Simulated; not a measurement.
# GeH− (singlet): correlated methods under varied settings at distance Ge1–H2 = 1.288 Å

What do other methods and options give for GeH− (singlet) at this geometry, and how long do they take?

Method: the settings change from run to run; program: unnamed code, Gaussian basis.

21 further runs of the same task are left out: 4 for a known fault of the program, 14 that didn't finish, 3 set aside as unsound or not needed.

### Step 1. The geometry

The geometry derives from a PBE0/def2-TZVPD stationary point (not a proven minimum). One bond is set to the value named and the two fragments are kept rigid. No spin-orbit coupling is included. The filled d shell of Ge may be among the frozen orbitals whatever the setting's name suggests; the logs give the count.

2 atoms, charge -1, spin multiplicity 1.

Atoms are counted from 1 here; the program's logs count them from 0.

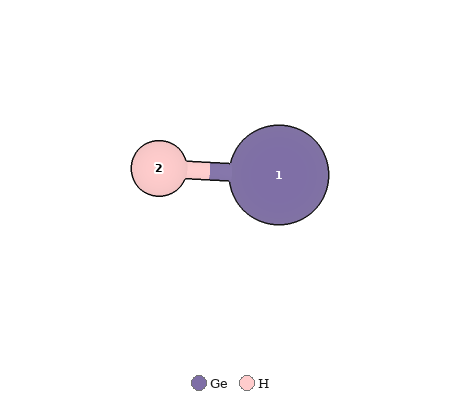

The geometry (germanium purple, hydrogen pink); atoms are numbered from 1 in the order of the file.

### Step 2. BCCD(T)/aug-cc-pVDZ

Input file in.yaml:

```yaml
crystal:
  periodic: [false, false, false]
  atoms:
    - {symbol: Ge, position_ang: [0.000000, 0.000000, 0.000000]}
    - {symbol: H, position_ang: [0.000000, 0.000000, 1.288000]}
basis:
  gaussian: {orbitals: aug-cc-pVDZ}
total_charge: -1
magnetization: {spin_polarized: true, initial_magnetization: 0}
hamiltonian: {xc: {name: B3LYP}}
correlation: {method: bccd_t, electrons: valence, diis_vectors: 4}
scf: {lower_state_search: light}
output: {forces: true}
```

Command:

```bash
$ dft run in.yaml --threads 1 --pin off --events-out ev --progress --plain --max-ram 2393MiB
```

Log:

```text
Functional definition: B3LYP
  name "B3LYP"
  cite "Stephens, Devlin, Chabalowski & Frisch, J. Phys. Chem. 98, 11623 (1994) doi:10.1021/j100096a001"
  cite "Becke, Phys. Rev. A 38, 3098 (1988) doi:10.1103/PhysRevA.38.3098"
  cite "Lee, Yang & Parr, Phys. Rev. B 37, 785 (1988) doi:10.1103/PhysRevB.37.785"
  cite "Vosko, Wilk & Nusair, Can. J. Phys. 58, 1200 (1980) doi:10.1139/p80-159"
  parameter a0 = 0.2
  parameter ax = 0.72
  parameter ac = 0.81
  exchange = (1 - a0 - ax)*slater_x + ax*b88_x + a0*exact_x
  correlation = (1 - ac)*vwn_rpa_c + ac*lyp_c
493 factors; integrals over basis functions are off by at most 1.1e-3 eV
mean field evaluation 1: about -56531.7815 eV, gradient 1.0e1 eV
mean field evaluation 2: about -56531.7827 eV, gradient 9.9e0 eV
mean field evaluation 4: about -56532.3212 eV, gradient 8.1e-1 eV
mean field evaluation 8: about -56532.3284 eV, gradient 4.5e-3 eV
mean field evaluation 16: about -56532.4300 eV, gradient 6.6e-1 eV
mean field evaluation 32: about -56532.3284 eV, gradient 4.5e-5 eV
mean field evaluation 64: about -56532.1753 eV, gradient 2.7e0 eV
mean field evaluation 96: about -56532.9105 eV, gradient 4.0e-1 eV
mean field evaluation 128: about -56532.3221 eV, gradient 5.6e-1 eV
mean field -56532.92418921 eV, -2077.5466445611 hartree, gradient 1.0e-6 eV, S^2 1.005122; 12 other end points of the search recorded, 0 dependent functions left out
9 core orbitals not correlated: weight in the atoms' cores, before any rotation towards them, 1.000 or more for the frozen orbitals, at most 0.000 for the correlated occupied ones
reference -56486.09375510 eV, -2075.8256578505 hartree; 8, 8 occupied and 28, 28 virtual orbitals, 493 factors
second order -2.85398405 eV of doubles, -0.25643833 eV of singles
cycle   1  -3.35962483 eV  change   -2.5e-1 eV  update   5.8e-2
cycle   2  -3.49414733 eV  change   -1.3e-1 eV  update   2.5e-2
cycle   3  -3.52173263 eV  change   -2.8e-2 eV  update   1.7e-2
cycle   4  -3.53722215 eV  change   -1.5e-2 eV  update   1.4e-2
cycle   5  -3.55527744 eV  change   -1.8e-2 eV  update   1.0e-2
cycle   6  -3.56134799 eV  change   -6.1e-3 eV  update   4.5e-3
cycle   7  -3.56421692 eV  change   -2.9e-3 eV  update   1.8e-3
cycle   8  -3.56429173 eV  change   -7.5e-5 eV  update   9.3e-4
cycle   9  -3.56466801 eV  change   -3.8e-4 eV  update   4.4e-4
cycle  10  -3.56456315 eV  change    1.0e-4 eV  update   2.0e-4
cycle  11  -3.56454285 eV  change    2.0e-5 eV  update   7.9e-5
cycle  12  -3.56452805 eV  change    1.5e-5 eV  update   3.4e-5
cycle  13  -3.56452924 eV  change   -1.2e-6 eV  update   2.2e-5
cycle  14  -3.56453911 eV  change   -9.9e-6 eV  update   1.6e-5
cycle  15  -3.56454987 eV  change   -1.1e-5 eV  update   1.2e-5
cycle  16  -3.56456897 eV  change   -1.9e-5 eV  update   8.1e-6
cycle  17  -3.56457525 eV  change   -6.3e-6 eV  update   3.7e-6
cycle  18  -3.56457741 eV  change   -2.2e-6 eV  update   1.8e-6
cycle  19  -3.56457713 eV  change    2.8e-7 eV  update   9.2e-7
cycle  20  -3.56457708 eV  change    5.1e-8 eV  update   4.5e-7
perturbative correction -0.16748162 eV, -0.0061548360 hartree
WARN: the results are in doubt because among natural orbitals full CI differs from the method by +0.815 eV
the calculation of the forces begins
Total energy: -56489.82581380 eV, -2075.9628084779 hartree
Atom 0 at     0.000000     0.000000     0.000000 Å, force     0.000000     0.000000    -8.592843 eV/Å
Atom 1 at     0.000000     0.000000     1.288000 Å, force     0.000000    -0.000000     8.592843 eV/Å
Dipole moment:     0.000000     0.000000     0.171845 e Å
In doubt: among natural orbitals full CI differs from the method by +0.815 eV
```

It took 26 s on 1 thread of Arm Neoverse N1, shared host.

From the report: ⟨S²⟩ of the determinant 1.005 (pure singlet: 0.00); correlation -3.7321 eV; largest double amplitude 0.13. The determinant is far from a pure spin state, so its energy mixes those of several spin states (harmless only where they are near-degenerate, as at dissociation). The program marks this result as in doubt; its last lines say why.

### Step 3. MRCISD+Q(6,6)/aug-cc-pVDZ

Input file in.yaml:

```yaml
crystal:
  periodic: [false, false, false]
  atoms:
    - {symbol: Ge, position_ang: [0.000000, 0.000000, 0.000000]}
    - {symbol: H, position_ang: [0.000000, 0.000000, 1.288000]}
basis:
  gaussian: {orbitals: aug-cc-pVDZ}
total_charge: -1
correlation: {method: fic_mrcisd_q, electrons: outside_noble_gas, active_space: {window: {electrons: 6, orbitals: 6}}}
```

Launched as before.

Log:

```text
Functional definition: HF
  name "HF"
  cite "Fock, Z. Phys. 61, 126 (1930) doi:10.1007/BF01340294"
  parent pbe
  exchange = exact_x
  correlation = 0
493 factors; integrals over basis functions are off by at most 1.1e-3 eV
mean field evaluation 1: about -56484.2683 eV, gradient 1.4e1 eV
mean field evaluation 2: about -56484.2784 eV, gradient 1.4e1 eV
mean field evaluation 4: about -56485.4647 eV, gradient 1.2e0 eV
mean field evaluation 8: about -56485.4829 eV, gradient 7.7e-2 eV
mean field evaluation 16: about -56457.4603 eV, gradient 3.0e1 eV
mean field evaluation 32: about -56478.1580 eV, gradient 1.7e-1 eV
mean field evaluation 64: about -56485.4738 eV, gradient 1.1e0 eV
mean field evaluation 96: about -56485.4816 eV, gradient 2.6e-1 eV
mean field -56485.48298019 eV, -2075.8032122863 hartree, gradient 1.8e-6 eV, S^2 0.000000; 9 other end points of the search recorded, 0 dependent functions left out; unrestricted orbitals would lower it
reference -56485.48298019 eV, -2075.8032122863 hartree; 17, 17 occupied and 28, 28 virtual orbitals, 493 factors
state -56486.58048104 eV, -2075.8435446986 hartree
contracted CI cycle   1: correlation 0.00000000 eV, 0.0000000000 hartree, residual 9.44e0 eV
contracted CI cycle   2: correlation -1.96319048 eV, -0.0721459196 hartree, residual 2.19e0 eV
contracted CI cycle   3: correlation -2.06984431 eV, -0.0760653756 hartree, residual 6.29e-1 eV
contracted CI cycle   4: correlation -2.08102905 eV, -0.0764764070 hartree, residual 2.45e-1 eV
contracted CI cycle   5: correlation -2.08259679 eV, -0.0765340204 hartree, residual 9.55e-2 eV
contracted CI cycle   6: correlation -2.08283187 eV, -0.0765426592 hartree, residual 3.26e-2 eV
contracted CI cycle   7: correlation -2.08285724 eV, -0.0765435916 hartree, residual 1.14e-2 eV
contracted CI cycle   8: correlation -2.08286008 eV, -0.0765436961 hartree, residual 3.87e-3 eV
contracted CI cycle   9: correlation -2.08286042 eV, -0.0765437085 hartree, residual 1.33e-3 eV
contracted CI cycle  10: correlation -2.08286046 eV, -0.0765437100 hartree, residual 4.56e-4 eV
state -56486.58048104 eV, -2075.8435446986 hartree; corrected -56488.81005095 eV, -2075.9254798819 hartree
Total energy: -56488.81005095 eV, -2075.9254798819 hartree
```

Run time: 7 s. Hardware: 1 thread of Arm Neoverse N1, shared host.

From the report: 208 determinants; active occupations 1.99, 1.98, 1.00, 1.00, 0.02, 0.01.

### Step 4. CCSDT on UHF/pcseg-2

Input file in.yaml:

```yaml
crystal:
  periodic: [false, false, false]
  atoms:
    - {symbol: Ge, position_ang: [0.000000, 0.000000, 0.000000]}
    - {symbol: H, position_ang: [0.000000, 0.000000, 1.288000]}
basis:
  gaussian: {orbitals: pcseg-2, fitting: {mean_field: def2-universal-jkfit}}
total_charge: -1
magnetization: {spin_polarized: true, initial_magnetization: 0}
hamiltonian: {pseudopotentials: {relativity: scalar}}
correlation: {method: ccsdt, electrons: outside_noble_gas}
```

Launched as before.

Log:

```text
Functional definition: HF
  name "HF"
  cite "Fock, Z. Phys. 61, 126 (1930) doi:10.1007/BF01340294"
  parent pbe
  exchange = exact_x
  correlation = 0
284 factors; integrals over basis functions are off by at most 1.0e0 eV
mean field evaluation 1: about -56954.8414 eV, gradient 9.3e0 eV
mean field evaluation 2: about -56955.4522 eV, gradient 4.7e0 eV
mean field evaluation 4: about -56955.5314 eV, gradient 2.2e-1 eV
mean field evaluation 8: about -56955.7081 eV, gradient 1.1e0 eV
mean field evaluation 16: about -56955.5212 eV, gradient 9.2e-1 eV
mean field evaluation 32: about -56956.5923 eV, gradient 4.5e-1 eV
mean field evaluation 64: about -56956.5898 eV, gradient 5.3e-1 eV
mean field evaluation 96: about -56953.3472 eV, gradient 2.5e-3 eV
mean field evaluation 128: about -56953.3472 eV, gradient 6.7e-3 eV
mean field evaluation 160: about -56953.2803 eV, gradient 2.0e0 eV
mean field evaluation 192: about -56955.5324 eV, gradient 1.5e-6 eV
mean field -56956.59483952 eV, -2093.1162537857 hartree, gradient 7.2e-7 eV, S^2 1.027534; 9 other end points of the search recorded, 0 dependent functions left out
determinant -56956.59483952 eV, -2093.1162537857 hartree, with singles and doubles -56959.60708017 eV, -2093.2269515880 hartree
determinant -56953.34716134 eV, -2092.9969038141 hartree, with singles and doubles -56956.55502246 eV, -2093.1147905359 hartree
determinant -56955.53235256 eV, -2093.0772081103 hartree, with singles and doubles -56958.97761298 eV, -2093.2038190955 hartree
14 core orbitals not correlated: weight in the atoms' cores, before any rotation towards them, 0.998 or more for the frozen orbitals, at most 0.001 for the correlated occupied ones
reference -56956.59483952 eV, -2093.1162537857 hartree; 3, 3 occupied and 40, 40 virtual orbitals, 284 factors
second order -2.38098758 eV of doubles, -0.00000000 eV of singles
cycle   1  -2.78062036 eV  change   -4.0e-1 eV  update   6.2e-2
cycle   2  -3.04216449 eV  change   -2.6e-1 eV  update   3.2e-2
cycle   3  -3.05535453 eV  change   -1.3e-2 eV  update   2.0e-2
cycle   4  -3.06816783 eV  change   -1.3e-2 eV  update   1.9e-2
cycle   5  -3.09808271 eV  change   -3.0e-2 eV  update   1.8e-2
cycle   6  -3.26977367 eV  change   -1.7e-1 eV  update   1.7e-2
cycle   7  -3.28265167 eV  change   -1.3e-2 eV  update   7.3e-3
cycle   8  -3.33288808 eV  change   -5.0e-2 eV  update   4.9e-3
cycle   9  -3.30364126 eV  change    2.9e-2 eV  update   1.8e-3
cycle  10  -3.32123855 eV  change   -1.8e-2 eV  update   2.1e-3
cycle  11  -3.31552396 eV  change    5.7e-3 eV  update   3.0e-4
cycle  12  -3.32053619 eV  change   -5.0e-3 eV  update   6.4e-4
cycle  13  -3.32073182 eV  change   -2.0e-4 eV  update   5.6e-5
cycle  14  -3.32088875 eV  change   -1.6e-4 eV  update   2.0e-5
cycle  15  -3.32072933 eV  change    1.6e-4 eV  update   2.0e-5
cycle  16  -3.32073137 eV  change   -2.0e-6 eV  update   3.0e-6
cycle  17  -3.32073021 eV  change    1.2e-6 eV  update   1.6e-6
cycle  18  -3.32073243 eV  change   -2.2e-6 eV  update   6.6e-7
cycle  19  -3.32073201 eV  change    4.3e-7 eV  update   2.5e-7
cycle  20  -3.32073219 eV  change   -1.8e-7 eV  update   9.6e-8
WARN: the results are in doubt because among natural orbitals full CI differs from the method by +0.795 eV
Total energy: -56959.91557171 eV, -2093.2382884429 hartree
Relativity: scalar
In doubt: among natural orbitals full CI differs from the method by +0.795 eV
```

Wall time 14 s (1 thread of Arm Neoverse N1, shared host).

From the report: ⟨S²⟩ of the determinant 1.028 (pure singlet: 0.00); correlation -3.3207 eV; T1 0.016; largest double amplitude 0.75. The determinant is far from a pure spin state, so its energy mixes those of several spin states (harmless only where they are near-degenerate, as at dissociation). Mind the lines of doubt at the end of the log.

### Step 5. CCSDT/6-31G*

Input file in.yaml:

```yaml
crystal:
  periodic: [false, false, false]
  atoms:
    - {symbol: Ge, position_ang: [0.000000, 0.000000, 0.000000]}
    - {symbol: H, position_ang: [0.000000, 0.000000, 1.288000]}
basis:
  gaussian: {orbitals: "6-31G*"}
total_charge: -1
magnetization: {spin_polarized: true, initial_magnetization: 0}
hamiltonian: {xc: {name: PBE}, pseudopotentials: {relativity: scalar}}
correlation: {method: ccsdt, electrons: valence, diis_vectors: 4}
scf: {lower_state_search: full}
output: {forces: true}
```

Launched as before.

Log:

```text
Functional definition: PBE
  name "PBE"
  cite "Perdew, Burke & Ernzerhof, Phys. Rev. Lett. 77, 3865 (1996) doi:10.1103/PhysRevLett.77.3865"
  parent pbe
  parameter kappa = 0.804
  parameter beta = 0.06672455060314922
  exchange = pbe_x(kappa = kappa, mu = beta*pi^2/3)
  correlation = pbe_c(beta = beta)
553 factors; integrals over basis functions are off by at most 6.5e-8 eV
mean field evaluation 1: about -56987.2476 eV, gradient 1.9e1 eV
mean field evaluation 2: about -56987.2457 eV, gradient 1.9e1 eV
mean field evaluation 4: about -56987.8533 eV, gradient 2.2e0 eV
mean field evaluation 8: about -56987.8356 eV, gradient 2.7e0 eV
mean field evaluation 16: about -56987.8936 eV, gradient 1.7e-5 eV
mean field evaluation 32: about -56987.8953 eV, gradient 6.4e-3 eV
mean field evaluation 64: about -56988.5622 eV, gradient 3.4e0 eV
mean field evaluation 96: about -56987.8942 eV, gradient 6.4e-3 eV
mean field evaluation 128: about -56988.6865 eV, gradient 5.8e-1 eV
mean field -56988.69391203 eV, -2094.2958729431 hartree, gradient 6.2e-7 eV, S^2 1.003216; 10 other end points of the search recorded, 0 dependent functions left out
9 core orbitals not correlated: weight in the atoms' cores, before any rotation towards them, 1.000 or more for the frozen orbitals, at most 0.000 for the correlated occupied ones
reference -56952.14174625 eV, -2092.9526056267 hartree; 8, 8 occupied and 20, 20 virtual orbitals, 553 factors
second order -6.81301679 eV of doubles, -0.41342001 eV of singles
cycle   1  -6.55929530 eV  change    6.5e-1 eV  update   7.6e-2
cycle   2  -6.93523665 eV  change   -3.8e-1 eV  update   4.5e-2
cycle   3  -7.05079067 eV  change   -1.2e-1 eV  update   2.8e-2
cycle   4  -7.05499423 eV  change   -4.2e-3 eV  update   2.5e-2
cycle   5  -7.08771528 eV  change   -3.3e-2 eV  update   2.5e-2
cycle   6  -7.26133713 eV  change   -1.7e-1 eV  update   2.4e-2
cycle   7  -7.43071948 eV  change   -1.7e-1 eV  update   1.5e-2
cycle   8  -7.37147371 eV  change    5.9e-2 eV  update   6.2e-3
cycle   9  -7.41557557 eV  change   -4.4e-2 eV  update   4.6e-3
cycle  10  -7.39779785 eV  change    1.8e-2 eV  update   1.1e-3
cycle  11  -7.41254009 eV  change   -1.5e-2 eV  update   1.7e-3
cycle  12  -7.41371706 eV  change   -1.2e-3 eV  update   2.0e-4
cycle  13  -7.41299902 eV  change    7.2e-4 eV  update   1.1e-4
cycle  14  -7.41305753 eV  change   -5.9e-5 eV  update   4.8e-5
cycle  15  -7.41304285 eV  change    1.5e-5 eV  update   2.1e-5
cycle  16  -7.41302664 eV  change    1.6e-5 eV  update   1.1e-5
cycle  17  -7.41303821 eV  change   -1.2e-5 eV  update   4.3e-6
cycle  18  -7.41304574 eV  change   -7.5e-6 eV  update   2.3e-6
cycle  19  -7.41304664 eV  change   -8.9e-7 eV  update   1.5e-6
cycle  20  -7.41305092 eV  change   -4.3e-6 eV  update   7.6e-7
cycle  21  -7.41305180 eV  change   -8.9e-7 eV  update   5.6e-7
cycle  22  -7.41305354 eV  change   -1.7e-6 eV  update   4.6e-7
cycle  23  -7.41305462 eV  change   -1.1e-6 eV  update   2.8e-7
cycle  24  -7.41305490 eV  change   -2.9e-7 eV  update   1.7e-7
WARN: in the space of 8 natural orbitals, full CI finds another state of this spin 0.254 eV below this run's state, or below the method's energy where it doesn't find this run's state
WARN: the results are in doubt because among natural orbitals full CI differs from the method by +1.160 eV
the calculation of the forces begins
Total energy: -56959.55480116 eV, -2093.2250303697 hartree
Relativity: scalar
Atom 0 at     0.000000     0.000000     0.000000 Å, force     0.000000     0.000000    -8.808439 eV/Å
Atom 1 at     0.000000     0.000000     1.288000 Å, force    -0.000000    -0.000000     8.808439 eV/Å
Dipole moment:    -0.000000    -0.000000     0.299547 e Å
In doubt: among natural orbitals full CI differs from the method by +1.160 eV
```

Wall time 2.2 min (1 thread of Arm Neoverse N1, shared host); peak memory 0.95 GiB.

From the report: ⟨S²⟩ of the determinant 1.003 (pure singlet: 0.00); correlation -7.4131 eV; T1 0.014; largest double amplitude 0.89. The determinant is far from a pure spin state, so its energy mixes those of several spin states (harmless only where they are near-degenerate, as at dissociation). The orbitals are Kohn-Sham ones, so correlation energy and T1 don't compare with those on Hartree-Fock orbitals. The program marks this result as in doubt; its last lines say why.

### Step 6. All runs side by side

Where basis and cores are those of an earlier FCI/aug-cc-pVDZ run (-56488.8019 eV), and the state is the same kind, the miss against it is given. † marks a result that the program doubts.

| level | correlated | functions | energy (eV) | from FCI (meV) | time |
| --- | --- | --- | --- | --- | --- |
| BCCD(T)/aug-cc-pVDZ (on B3LYP orbitals) † | valence | 45 | -56489.8258 |  | 26 s |
| MRCISD+Q(6,6)/aug-cc-pVDZ | outside noble gas | 45 | -56488.8101 | -8.2 | 7 s |
| CCSDT on UHF/pcseg-2 (relativity set) † | outside noble gas | 57 | -56959.9156 |  | 14 s |
| CCSDT/6-31G* (on PBE orbitals, relativity set) † | valence | 37 | -56959.5548 |  | 2.2 min |

### Step 7. Outcome

| quantity | value |
| --- | --- |
| runs | 4 |
| quickest | MRCISD+Q(6,6)/aug-cc-pVDZ, 7 s |
| slowest | CCSDT/6-31G* (on PBE orbitals, relativity set) †, 2.2 min |

What this shows: Total energies in different bases, with other cores or another treatment of relativity can't be set against each other. CCSDT/6-31G* (on PBE orbitals, relativity set) † took 19 times as long as MRCISD+Q(6,6)/aug-cc-pVDZ; the jobs differ in more than the method.
